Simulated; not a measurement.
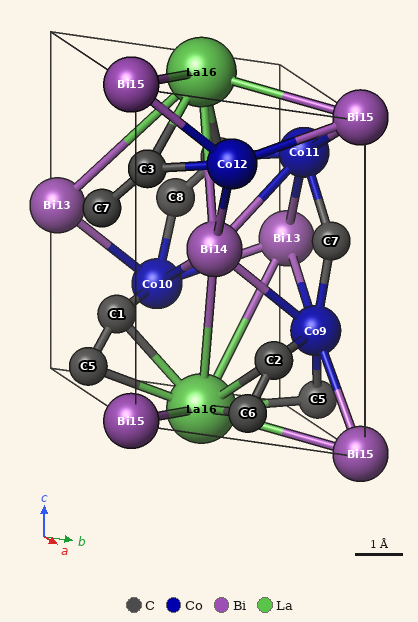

Figure 1. The structure as given in the input (ball-and-stick view of the cell of the calculation, seen slightly off an axis; atoms are numbered from 1 in the order of the input). An atom can appear more than once, as a periodic image.

Geometry relaxation, with input and output: LaCo4Bi3C8 (part 1 of 3)

LaCo4Bi3C8 (16 atoms in the cell), computed with DFT PBEsol, scalar-relativistic, plane waves, PAW, no spin polarisation.

The structure derives from a Materials Project entry. It belongs to a series of runs on one base structure; here: 1 La, 3 Bi on the 4 sites of La, cell and atoms relaxed. Figures and captions count atoms from 1; the log counts them from 0 in places.

## The program's output
```
Engine: dft, aarch64-unknown-linux-gnu
Pseudopotentials: kind: paw
Pseudopotential: C, paw, valence charge 4, recommended cutoff 420 eV (normal), C.paw
Pseudopotential: Co, paw, valence charge 17, recommended cutoff 420 eV (normal), Co.paw
Pseudopotential: Bi, paw, valence charge 15, recommended cutoff 420 eV (normal), Bi.paw
Pseudopotential: La, paw, valence charge 11, recommended cutoff 420 eV (normal), La.paw
Functional definition: PBEsol
  exchange = pbesol_x
  correlation = pbesol_c
Crystal: 16 atoms, lattice volume = 207.323 Å³
Basis set: ecut = 420 eV, 4041 PW (Γ), exchange–correlation on 72×72×100 points (8 copies of the dense FFT grid, shifted against one another)
Bands: 94, of which v1, the nominal top of the filled ones, is band 78 counted from 1 (77 counted from 0)
Symmetry: 1 space group operations
Space group: P1 (ITA 1), of the structure as read, at distance tolerance 5.9e-5 Å
k-points: 36 of 64 (time reversal used)
Non-local potential: C, projectors of the file, l = 0: 2, l = 1: 2, l = 2: 1
Non-local potential: Co, projectors of the file, l = 0: 3, l = 1: 2, l = 2: 3, l = 3: 1
Non-local potential: Bi, projectors of the file, l = 0: 2, l = 1: 2, l = 2: 2, l = 3: 2
Non-local potential: La, projectors of the file, l = 0: 3, l = 1: 2, l = 2: 2, l = 3: 3
PAW form: soft (Blöchl's): semilocal exchange-correlation on the pseudo side does not see the compensation charge
PAW frozen core: C, regenerated for the run's functional, and the local potential with it (the file was generated under x = pbe(κ = 0.804, μ = 0.2195149727645171), c = pbe(β = 0.06672455060314922))
PAW frozen core: Co, regenerated for the run's functional, and the local potential with it (the file was generated under x = pbe(κ = 0.804, μ = 0.2195149727645171), c = pbe(β = 0.06672455060314922))
PAW frozen core: Bi, regenerated for the run's functional, and the local potential with it (the file was generated under x = pbe(κ = 0.804, μ = 0.2195149727645171), c = pbe(β = 0.06672455060314922))
PAW frozen core: La, regenerated for the run's functional, and the local potential with it (the file was generated under x = pbe(κ = 0.804, μ = 0.2195149727645171), c = pbe(β = 0.06672455060314922))
PAW one-centre angular grid: C, 110 points (default); XC on 64 Gauss nodes
PAW one-centre angular grid: Co, 590 points (default); XC on 64 Gauss nodes
PAW one-centre angular grid: Bi, 590 points (default); XC on 64 Gauss nodes
PAW one-centre angular grid: La, 590 points (default); XC on 64 Gauss nodes
Initial density: superposition of atomic densities (neutral atoms: chi_scale 0, normalization atom), corrected by the library's trained network
Initial wavefunctions: pseudopotential atomic-orbital guess
Functional: x = pbesol(κ = 0.804, μ = 0.12345679012345678), c = pbesol(β = 0.046)
SCF iter   1: F=—  HF=-65224.719461 eV  |F-HF|=—  |Δ(HF+E_count)|=         —  Δρ=1.83e-2  dr2=6.11e-1  ethr=1.77e-3  ⟨swp⟩=6.1  Hψ=12604  notcnv=0  defer=33
preconditioner: auto → Kerker (q_TF=auto, 2.602 Å⁻¹)  [metal: Δε(μ)=0.015 eV  Ē_g=12.212 eV  σ=0.050 eV  W_gap=0.16  n_scr=56 (ndim 8)  ℏωp=28.5 eV  f_vac=0.000  D(μ)=8.34/eV (n_scr^D=76)]
SCF iter   2: F=—  HF=-65224.650340 eV  |F-HF|=—  |Δ(HF+E_count)|=   6.91e-2  Δρ=6.90e-3  dr2=1.22e-1  ethr=3.92e-4  ⟨swp⟩=2.0  Hψ=4143  notcnv=0  defer=342
SCF iter   3: F=—  HF=-65224.631312 eV  |F-HF|=—  |Δ(HF+E_count)|=   1.90e-2  Δρ=1.52e-3  dr2=9.88e-3  ethr=7.79e-5  ⟨swp⟩=2.0  Hψ=6035  notcnv=0  defer=342
SCF iter   4: F=—  HF=-65224.629964 eV  |F-HF|=—  |Δ(HF+E_count)|=   1.35e-3  Δρ=4.48e-4  dr2=7.54e-4  ethr=6.33e-6  ⟨swp⟩=2.6  Hψ=4590  notcnv=0  defer=342
SCF iter   5: F=—  HF=-65224.629800 eV  |F-HF|=—  |Δ(HF+E_count)|=   1.64e-4  Δρ=3.21e-4  dr2=2.32e-4  ethr=4.83e-7  ⟨swp⟩=2.0  Hψ=4443  notcnv=0  defer=342
SCF iter   6: F=—  HF=-65224.629776 eV  |F-HF|=—  |Δ(HF+E_count)|=   2.41e-5  Δρ=9.88e-5  dr2=2.66e-5  ethr=1.49e-7  ⟨swp⟩=2.0  Hψ=4356  notcnv=0  defer=342
SCF iter   7: F=—  HF=-65224.629786 eV  |F-HF|=—  |Δ(HF+E_count)|=   1.04e-5  Δρ=5.39e-5  dr2=1.05e-5  ethr=1.70e-8  ⟨swp⟩=2.2  Hψ=5662  notcnv=0  defer=342
SCF iter   8: F=—  HF=-65224.629785 eV  |F-HF|=—  |Δ(HF+E_count)|=   6.45e-7  Δρ=1.97e-5  dr2=7.44e-7  ethr=6.74e-9  ⟨swp⟩=2.1  Hψ=3847  notcnv=0  defer=342
SCF iter   9: F=-65224.629785 eV  HF=-65224.629785 eV  |F-HF|=5.99e-8  |Δ(HF+E_count)|=   4.00e-8  Δρ=6.21e-6  dr2=9.46e-8  ethr=6.41e-11  ⟨swp⟩=10.3  Hψ=19449  notcnv=0
SCF 1 converged in 9 iterations: F = -65224.629785 eV  dr2 = 9.46e-8
  greatest PAW one-centre occupation: 1.001 electrons in one spin orbital (limit 2), on the Co atom at site 9 (counted from 0), in its partial waves of l = 1
relax step   1: F+E_penalty+E_count = -65224.62978520 eV  Δ(F+E_penalty+E_count) = +0.000e0 eV  max|allowed force component| = 1.186e0 eV/Å  Δτ_max = 0.0000 Å  P = -1.289 GPa  Ω = 207.323 Å³  (9 SCF iters, dr2 threshold 1.00e-7 eV, accepted)
Crystal: 16 atoms, lattice volume = 206.338 Å³
Basis set: ecut = 420 eV, 4023 PW (Γ), exchange–correlation on 72×72×100 points (8 copies of the dense FFT grid, shifted against one another)
Initial density: handed on by an earlier stage of this run
Initial wavefunctions: those handed on with the density
iter 1 solved again at ethr=4.86e-4 eV; its pass at ethr=3.10e-3 eV (dr2=7.58e-1 eV) is discarded
SCF iter   1: F=—  HF=-65225.073984 eV  |F-HF|=—  |Δ(HF+E_count)|=         —  Δρ=1.78e-2  dr2=7.72e-1  ethr=4.86e-4  ⟨swp⟩=3.2  Hψ=16667  notcnv=0
preconditioner: auto → Kerker (q_TF=auto, 2.604 Å⁻¹)  [metal: Δε(μ)=0.026 eV  Ē_g=12.296 eV  σ=0.050 eV  W_gap=0.28  n_scr=52 (ndim 8)  ℏωp=28.6 eV  f_vac=0.000  D(μ)=6.66/eV (n_scr^D=46)]
SCF iter   2: F=—  HF=-65224.986030 eV  |F-HF|=—  |Δ(HF+E_count)|=   8.80e-2  Δρ=8.95e-3  dr2=2.67e-1  ethr=4.86e-4  ⟨swp⟩=2.1  Hψ=3967  notcnv=0
SCF iter   3: F=—  HF=-65224.935908 eV  |F-HF|=—  |Δ(HF+E_count)|=   5.01e-2  Δρ=1.73e-3  dr2=1.77e-2  ethr=1.71e-4  ⟨swp⟩=3.3  Hψ=5288  notcnv=0  defer=1
SCF iter   4: F=—  HF=-65224.932984 eV  |F-HF|=—  |Δ(HF+E_count)|=   2.92e-3  Δρ=8.46e-4  dr2=1.96e-3  ethr=1.14e-5  ⟨swp⟩=2.1  Hψ=5057  notcnv=0  defer=1
SCF iter   5: F=—  HF=-65224.932697 eV  |F-HF|=—  |Δ(HF+E_count)|=   2.87e-4  Δρ=3.96e-4  dr2=3.48e-4  ethr=1.26e-6  ⟨swp⟩=2.1  Hψ=5851  notcnv=0  defer=1
SCF iter   6: F=—  HF=-65224.932753 eV  |F-HF|=—  |Δ(HF+E_count)|=   5.65e-5  Δρ=1.68e-4  dr2=7.93e-5  ethr=2.23e-7  ⟨swp⟩=2.0  Hψ=4757  notcnv=0  defer=1
SCF iter   7: F=—  HF=-65224.932747 eV  |F-HF|=—  |Δ(HF+E_count)|=   6.49e-6  Δρ=5.04e-5  dr2=6.64e-6  ethr=5.08e-8  ⟨swp⟩=2.3  Hψ=4816  notcnv=0  defer=1
SCF iter   8: F=-65224.932745 eV  HF=-65224.932746 eV  |F-HF|=8.15e-7  |Δ(HF+E_count)|=   6.91e-7  Δρ=2.07e-5  dr2=1.14e-6  ethr=1.03e-9  ⟨swp⟩=9.2  Hψ=19297  notcnv=0
SCF 2 converged in 8 iterations: F = -65224.932745 eV  dr2 = 1.14e-6
relax step   2: F+E_penalty+E_count = -65224.93274550 eV  Δ(F+E_penalty+E_count) = -3.030e-1 eV  max|allowed force component| = 8.332e-1 eV/Å  Δτ_max = 0.1939 Å  P = +0.284 GPa  Ω = 206.338 Å³  energy of the carried Pulay correction = +1.572e-3 eV  (8 SCF iters, dr2 threshold 1.60e-6 eV, accepted)
Crystal: 16 atoms, lattice volume = 207.382 Å³
Basis set: ecut = 420 eV, 4039 PW (Γ), exchange–correlation on 72×72×100 points (8 copies of the dense FFT grid, shifted against one another)
iter 1 solved again at ethr=6.58e-5 eV; its pass at ethr=3.10e-3 eV (dr2=1.03e-1 eV) is discarded
SCF iter   1: F=—  HF=-65225.031426 eV  |F-HF|=—  |Δ(HF+E_count)|=         —  Δρ=6.45e-3  dr2=1.04e-1  ethr=6.58e-5  ⟨swp⟩=3.3  Hψ=14775  notcnv=0  defer=2
preconditioner: auto → Kerker (q_TF=auto, 2.602 Å⁻¹)  [metal: Δε(μ)=0.021 eV  Ē_g=12.281 eV  σ=0.050 eV  W_gap=0.23  n_scr=52 (ndim 8)  ℏωp=28.5 eV  f_vac=0.000  D(μ)=7.12/eV (n_scr^D=46)]
SCF iter   2: F=—  HF=-65225.022232 eV  |F-HF|=—  |Δ(HF+E_count)|=   9.19e-3  Δρ=3.05e-3  dr2=3.33e-2  ethr=6.58e-5  ⟨swp⟩=1.4  Hψ=3397  notcnv=0  defer=1
SCF iter   3: F=—  HF=-65225.016580 eV  |F-HF|=—  |Δ(HF+E_count)|=   5.65e-3  Δρ=7.14e-4  dr2=3.32e-3  ethr=2.14e-5  ⟨swp⟩=2.7  Hψ=5627  notcnv=0
SCF iter   4: F=—  HF=-65225.016102 eV  |F-HF|=—  |Δ(HF+E_count)|=   4.78e-4  Δρ=2.90e-4  dr2=2.30e-4  ethr=2.13e-6  ⟨swp⟩=2.2  Hψ=5687  notcnv=0
SCF iter   5: F=—  HF=-65225.016151 eV  |F-HF|=—  |Δ(HF+E_count)|=   4.87e-5  Δρ=1.20e-4  dr2=4.09e-5  ethr=1.48e-7  ⟨swp⟩=2.0  Hψ=4888  notcnv=0
SCF iter   6: F=—  HF=-65225.016148 eV  |F-HF|=—  |Δ(HF+E_count)|=   2.98e-6  Δρ=4.18e-5  dr2=8.18e-6  ethr=2.62e-8  ⟨swp⟩=1.7  Hψ=4043  notcnv=0
SCF iter   7: F=-65225.016146 eV  HF=-65225.016147 eV  |F-HF|=7.74e-7  |Δ(HF+E_count)|=   6.82e-7  Δρ=2.29e-5  dr2=8.10e-7  ethr=1.03e-9  ⟨swp⟩=9.4  Hψ=21135  notcnv=0
SCF 3 converged in 7 iterations: F = -65225.016146 eV  dr2 = 8.10e-7
relax step   3: F+E_penalty+E_count = -65225.01614646 eV  Δ(F+E_penalty+E_count) = -8.340e-2 eV  max|allowed force component| = 5.757e-1 eV/Å  Δτ_max = 0.0560 Å  P = -0.233 GPa  Ω = 207.382 Å³  energy of the carried Pulay correction = -9.390e-5 eV  (7 SCF iters, dr2 threshold 1.60e-6 eV, accepted)
Crystal: 16 atoms, lattice volume = 206.746 Å³
Basis set: ecut = 420 eV, 4027 PW (Γ), exchange–correlation on 72×72×100 points (8 copies of the dense FFT grid, shifted against one another)
iter 1 solved again at ethr=1.06e-4 eV; its pass at ethr=3.10e-3 eV (dr2=1.65e-1 eV) is discarded
SCF iter   1: F=—  HF=-65225.100474 eV  |F-HF|=—  |Δ(HF+E_count)|=         —  Δρ=8.59e-3  dr2=1.68e-1  ethr=1.06e-4  ⟨swp⟩=3.1  Hψ=16079  notcnv=0
preconditioner: auto → Kerker (q_TF=auto, 2.603 Å⁻¹)  [metal: Δε(μ)=0.021 eV  Ē_g=12.294 eV  σ=0.050 eV  W_gap=0.23  n_scr=50 (ndim 8)  ℏωp=28.5 eV  f_vac=0.000  D(μ)=5.84/eV (n_scr^D=38)]
SCF iter   2: F=—  HF=-65225.083336 eV  |F-HF|=—  |Δ(HF+E_count)|=   1.71e-2  Δρ=4.07e-3  dr2=5.13e-2  ethr=1.06e-4  ⟨swp⟩=1.1  Hψ=3388  notcnv=0
SCF iter   3: F=—  HF=-65225.073469 eV  |F-HF|=—  |Δ(HF+E_count)|=   9.87e-3  Δρ=9.41e-4  dr2=4.66e-3  ethr=3.29e-5  ⟨swp⟩=2.6  Hψ=5964  notcnv=0
SCF iter   4: F=—  HF=-65225.072764 eV  |F-HF|=—  |Δ(HF+E_count)|=   7.05e-4  Δρ=4.00e-4  dr2=3.96e-4  ethr=2.99e-6  ⟨swp⟩=2.4  Hψ=5045  notcnv=0
SCF iter   5: F=—  HF=-65225.072707 eV  |F-HF|=—  |Δ(HF+E_count)|=   5.71e-5  Δρ=1.50e-4  dr2=5.62e-5  ethr=2.54e-7  ⟨swp⟩=2.2  Hψ=5439  notcnv=0
SCF iter   6: F=—  HF=-65225.072703 eV  |F-HF|=—  |Δ(HF+E_count)|=   3.57e-6  Δρ=7.08e-5  dr2=1.47e-5  ethr=3.60e-8  ⟨swp⟩=2.3  Hψ=5684  notcnv=0
SCF iter   7: F=—  HF=-65225.072702 eV  |F-HF|=—  |Δ(HF+E_count)|=   9.80e-7  Δρ=3.76e-5  dr2=2.39e-6  ethr=9.41e-9  ⟨swp⟩=2.0  Hψ=4641  notcnv=0
SCF iter   8: F=-65225.072702 eV  HF=-65225.072702 eV  |F-HF|=1.38e-7  |Δ(HF+E_count)|=   2.09e-7  Δρ=9.70e-6  dr2=2.50e-7  ethr=1.03e-9  ⟨swp⟩=9.8  Hψ=18146  notcnv=0
SCF 4 converged in 8 iterations: F = -65225.072702 eV  dr2 = 2.50e-7
relax step   4: F+E_penalty+E_count = -65225.07270203 eV  Δ(F+E_penalty+E_count) = -5.656e-2 eV  max|allowed force component| = 1.479e-1 eV/Å  Δτ_max = 0.1031 Å  P = +0.763 GPa  Ω = 206.746 Å³  energy of the carried Pulay correction = +9.193e-4 eV  (8 SCF iters, dr2 threshold 1.60e-6 eV, accepted)
Crystal: 16 atoms, lattice volume = 208.238 Å³
Basis set: ecut = 420 eV, 4075 PW (Γ), exchange–correlation on 72×72×100 points (8 copies of the dense FFT grid, shifted against one another)
iter 1 solved again at ethr=2.25e-5 eV; its pass at ethr=3.10e-3 eV (dr2=3.51e-2 eV) is discarded
SCF iter   1: F=—  HF=-65225.080694 eV  |F-HF|=—  |Δ(HF+E_count)|=         —  Δρ=5.11e-3  dr2=3.63e-2  ethr=2.25e-5  ⟨swp⟩=3.0  Hψ=17313  notcnv=0  defer=5
preconditioner: auto → Kerker (q_TF=auto, 2.600 Å⁻¹)  [metal: Δε(μ)=0.022 eV  Ē_g=12.258 eV  σ=0.050 eV  W_gap=0.25  n_scr=54 (ndim 8)  ℏωp=28.4 eV  f_vac=0.000  D(μ)=6.16/eV (n_scr^D=38)]
SCF iter   2: F=—  HF=-65225.073594 eV  |F-HF|=—  |Δ(HF+E_count)|=   7.10e-3  Δρ=2.68e-3  dr2=1.38e-2  ethr=2.25e-5  ⟨swp⟩=1.2  Hψ=3392  notcnv=0  defer=1
SCF iter   3: F=—  HF=-65225.070132 eV  |F-HF|=—  |Δ(HF+E_count)|=   3.46e-3  Δρ=4.30e-4  dr2=5.26e-4  ethr=8.83e-6  ⟨swp⟩=2.0  Hψ=4932  notcnv=0
SCF iter   4: F=—  HF=-65225.070036 eV  |F-HF|=—  |Δ(HF+E_count)|=   9.58e-5  Δρ=1.57e-4  dr2=9.31e-5  ethr=3.37e-7  ⟨swp⟩=2.4  Hψ=5633  notcnv=0
SCF iter   5: F=—  HF=-65225.070017 eV  |F-HF|=—  |Δ(HF+E_count)|=   1.85e-5  Δρ=6.39e-5  dr2=1.27e-5  ethr=5.97e-8  ⟨swp⟩=2.1  Hψ=4474  notcnv=0
SCF iter   6: F=-65225.070015 eV  HF=-65225.070016 eV  |F-HF|=7.08e-7  |Δ(HF+E_count)|=   1.75e-6  Δρ=2.24e-5  dr2=1.18e-6  ethr=1.03e-9  ⟨swp⟩=9.4  Hψ=22019  notcnv=0
SCF 5 converged in 6 iterations: F = -65225.070015 eV  dr2 = 1.18e-6
relax step   5: F+E_penalty+E_count = -65225.07001486 eV  Δ(F+E_penalty+E_count) = +2.687e-3 eV  max|allowed force component| = 2.160e-1 eV/Å  Δτ_max = 0.0463 Å  P = -0.662 GPa  Ω = 208.238 Å³  energy of the carried Pulay correction = -1.453e-3 eV  (6 SCF iters, dr2 threshold 1.60e-6 eV, rejected (line search))
Crystal: 16 atoms, lattice volume = 207.512 Å³
iter 1 solved again at ethr=7.29e-6 eV; its pass at ethr=3.10e-3 eV (dr2=1.14e-2 eV) is discarded
```

Time and hardware: the PBEsol cell relaxation behind this (16 atoms in its input) took 1.9 min of wall time on 8 threads of Arm Neoverse V1, with a peak memory of 1.5 GiB. Launch command: `dft run input.yaml --threads 8 --pin off --max-ram 14336MiB --backend cpu --events-out ev --progress --plain --runs-dir out`. The host was shared, so the time is rough. The program was a development build.
